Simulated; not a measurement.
# Relaxation around Lu on the Zn site in ZnS

Lu on the Zn site in ZnS, a crystal with space group F4̄3m: neutral, in a supercell of 54 atoms whose total spin moment was set to 1 μB. The atoms were relaxed with r²SCAN.

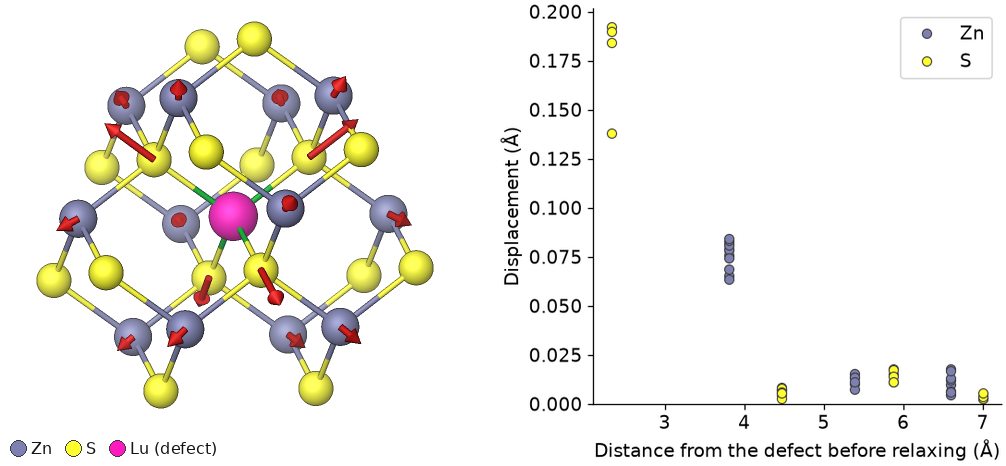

Left: the surroundings of the defect before relaxing, with arrows 8 times as long as the displacements. Right: how far each other atom moves.

The nearest neighbours of the Lu atom are four S. Their distance from it grows from 2.33 to 2.51 Å on average. The largest displacement of another atom is 0.19 Å; beyond 5.7 Å, half the shortest distance between a defect and its periodic image, no atom moves by more than 0.02 Å.

Run time: 5.6 min on 4 threads of Arm Neoverse V2, shared host (relaxation of atoms, r2SCAN, spin-polarised, LuZn26S27, 54 atoms, k-mesh 1×1×1, cutoff 500 eV).
